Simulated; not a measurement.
# Na2H6Pt: structure types compared, part 3 of 3

Aim: relax 2 candidate structures of Na2H6Pt by the same steps and rank them by energy.

DFT PBE, scalar-relativistic, plane waves, PAW. The steps go on from the part before.

## Step 7: Full relaxation (candidate B)

Input file input.yaml:

```yaml
crystal:
  lattice:
    - [0.0, 3.6781691558, 3.6781691558]
    - [3.6781691558, 0.0, 3.6781691558]
    - [3.6781691558, 3.6781691558, 0.0]
  atoms:
    - { symbol: Na, position: [0.25, 0.25, 0.25] }
    - { symbol: Na, position: [0.75, 0.75, 0.75] }
    - { symbol: H, position: [0.2241008022, 0.2241008022, 0.7758991978] }
    - { symbol: H, position: [0.7758991978, 0.7758991978, 0.2241008022] }
    - { symbol: H, position: [0.2241008022, 0.7758991978, 0.2241008022] }
    - { symbol: H, position: [0.2241008022, 0.7758991978, 0.7758991978] }
    - { symbol: H, position: [0.7758991978, 0.2241008022, 0.7758991978] }
    - { symbol: H, position: [0.7758991978, 0.2241008022, 0.2241008022] }
    - { symbol: Pt, position: [0.0, 0.0, 0.0] }
basis:
  ecutwfc: 420
kpoints:
  mp_grid: { grid: [6, 6, 6] }
hamiltonian:
  xc: pbe
scf:
  occupations: { method: gaussian, width: 0.02 }
output:
  forces: true
  stress: true
  eigenvalues: true
relax:
  adjacent_minimum: "off"
  f_tol: 0.01
  max_steps: 80
  cell: { stress_tol: 0.05 }
```

Launch:

```
> dft run input.yaml --threads 1 --pin off --max-ram 2560MiB --backend cpu --events-out ev --progress --plain --runs-dir out
```

The program printed, cut to the lines that bear on the results:

```text
Warning: RAYON_NUM_THREADS=1 ignored (pool sized by the plan → 1); use --threads N
[...]
Pseudopotentials: kind: paw
Pseudopotential: Na, paw, valence charge 9, recommended cutoff 420 eV (normal), Na.paw
Pseudopotential: H, paw, valence charge 1, recommended cutoff 420 eV (normal), H.paw
Pseudopotential: Pt, paw, valence charge 18, recommended cutoff 420 eV (normal), Pt.paw
Functional definition: PBE
[...]
Crystal: 9 atoms, lattice volume = 99.523 Å³
[...]
    - { symbol: H, position: [0.7758991978000002, 0.7758991978000002, 0.22410080220000006] }
    - { symbol: H, position: [0.22410080220000006, 0.7758991978000002, 0.22410080220000006] }
    - { symbol: H, position: [0.22410080220000006, 0.7758991978000002, 0.7758991978000002] }
    - { symbol: H, position: [0.7758991978000002, 0.22410080220000006, 0.7758991978000002] }
    - { symbol: H, position: [0.7758991978000002, 0.22410080220000006, 0.22410080220000006] }
    - { symbol: Pt, position: [0.0, 0.0, 0.0] }
```

Wall time 4.5 s (1 thread of Arm Neoverse V2, shared host); peak memory 0.36 GiB.

Step by step:

| step | E - E(step 1) (eV/cell) | largest force component (eV/Å) | pressure (GPa) | volume (Å³) |
| --- | --- | --- | --- | --- |
| 1 | 0.0000 | 0.0001 | 0.03 | 99.52 |
| 2 | 0.0000 | 0.0001 | 0.03 | 99.52 |

Step 1 is the start. Step 2 repeats the geometry before it on a plane-wave basis chosen anew for that cell, so its energy need not be comparable with the rows above.

Lengths and angles in the start's conventional setting:

|  | before | after | change |
| --- | --- | --- | --- |
| a (Å) | 7.356 | 7.356 | 0.0 % |
| b (Å) | 7.356 | 7.356 | 0.0 % |
| c (Å) | 7.356 | 7.356 | 0.0 % |
| volume (Å³/atom) | 11.06 | 11.06 | 0.0 % |
| shortest distance (Å) | 1.649 | 1.649 | 0.0 % |
| space group (0.01 Å) | Fm-3m | Fm-3m | same |

Forces and stress were held to the start's 48 operations: a distortion of lower symmetry was not tested.

## Step 8: What came out

This closing draws on all 3 parts. Changes of volume or cell count from the first structure of part 1.

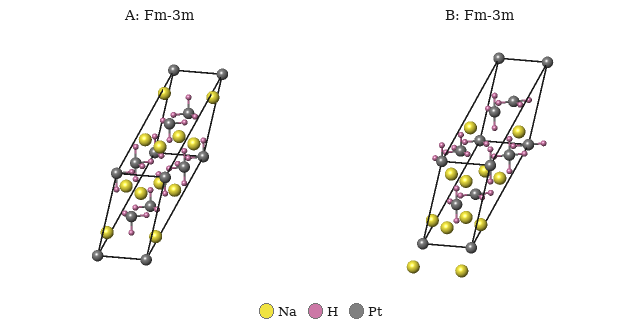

The relaxed structures, one cell each, at one scale.

Formation energies count from the elements, computed with the same settings in runs not shown here.

```
candidate                                                             start  space group at the end  atoms  volume (Å³/atom)  energy above the lowest (meV/atom)  gap on the mesh (eV)  formation energy (eV/atom)
        B                                    K2TeCl6 type (I4/mmm, No. 139)                   Fm-3m      9             11.06                                 0.0                  3.63                      -0.361
        A  structure listed in a database for this formula (Fm-3m, No. 225)                   Fm-3m      9             11.07                                 0.0                  3.63                      -0.361
```

In words: B and A end within 0.1 meV/atom of each other in the same space group, most likely the same structure. Other structures, not tried here, may lie lower. Candidate B ended in another space group than at the start: I4/mmm to Fm-3m. With -0.36 eV/atom the lowest lies under the elements, which doesn't yet make it stable against other compounds of them. These runs have no spin-orbit coupling; with Pt it would split and shift bands.

These are semilocal Kohn-Sham gaps, which aren't the measured quantity. Such gaps usually fall short of the measured ones.
